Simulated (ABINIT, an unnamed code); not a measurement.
CaO (P6_3/mmc), treated twice.

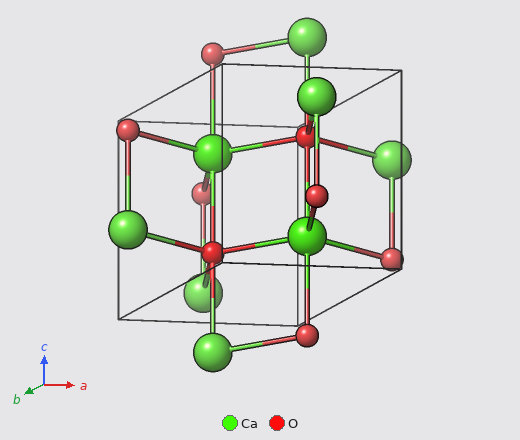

The structure (calcium green, oxygen red). Some periodic images of atoms are drawn too.

The structure is hexagonal, space group P6_3/mmc (No. 194). The conventional cell has a = 3.992 Å, b = 3.992 Å, c = 4.785 Å, α = 90.00°, β = 90.00°, γ = 120.00°. Ca has 5 O at 2.30 to 2.39 Å nearest. O has 5 Ca at 2.30 to 2.39 Å nearest. Farther neighbours and most contacts between anions are not listed.

```xyz
4
Lattice="3.9920 0.0000 0.0000 -1.9960 3.4572 0.0000 0.0000 0.0000 4.7848" Properties=species:S:1:pos:R:3 pbc="T T T"
Ca    0.0000    2.3048    3.5886
Ca    1.9960    1.1524    1.1962
O     0.0000    2.3048    1.1962
O     1.9960    1.1524    3.5886
```

The cell and positions are those that the Materials Project relaxed with its own functionals (PBE, PBE+U or r2SCAN), kept fixed. This is not the form that CaO usually takes at ambient conditions.

The first (ABINIT, G0W0 on LDA, norm-conserving files, 3×3×2 mesh, 59 bands, screening to 114.3 eV, Godby-Needs plasmon pole) moved the gap on the mesh from 3.02 eV to 4.54 eV.

What gap does the second give (ABINIT, G0W0 on LDA, norm-conserving files, 3×3×2 mesh, 123 bands, screening to 176.9 eV, Godby-Needs plasmon pole)?

4.61 eV, that is +0.07 eV from the first. More bands and a higher cutoff deepen the correlation part, unequally for the two edges.

In the G0W0 run levels were corrected at 1 k point alone, so a gap called «on the mesh» is the least over those, and an edge elsewhere would be missed.

The 3×3×2 mesh is coarse for this cell, which bears on the long-range parts of exchange and screening.

Wall times in the study that this comes from, which may hold more runs than are used here (ABINIT, LDA, CaO, 4 atoms, cutoff 36 Ha), all on 4 MPI ranks of Arm Neoverse V2, shared host:

| run | k-mesh | bands | screening cutoff | frequencies | wall time |
| --- | --- | --- | --- | --- | --- |
| SCF | 6×6×4 | – | – | – | 29 s |
| states at fixed density | 3×3×2 | 131 | – | – | 2.3 min |
| screening | 3×3×2 | 59 | 4.2 Ha | plasmon pole | 8.1 s |
| G0W0 self-energy | 3×3×2 | 59 | 4.2 Ha | plasmon pole | 2.8 s |
| screening | 3×3×2 | 123 | 6.5 Ha | plasmon pole | 22 s |
| G0W0 self-energy | 3×3×2 | 123 | 6.5 Ha | plasmon pole | 7 s |

Each time is that of one step. Some steps read the files of earlier runs, which need not all be listed here.

[Paths, hosts, dates, memory and timing lines, banners, echoed tables and standing remarks are left out of the program output.]

[Logs are printed without paths, hosts, clocks, repeated set-up lines and the standing remarks that a program may print on its own settings, such as how far it seeks lower states.]

[Runs of the session that timed out or met a known fault of the program may be left out.]

[Hosts, paths, dates, database ids (printed as entryN), source tags and the programs' standing remarks are cut or masked in the printed files.]

[G0W0 gaps are taken among the corrected bands and points alone; a level outside them can change the order at an edge.]

[Where the unnamed code stands beside ABINIT at settings called matched, ABINIT's density can come from a denser mesh and the files from another edition; pairs whose starting gaps differed by over 0.03 eV were left out, so agreement reads better than it is.]
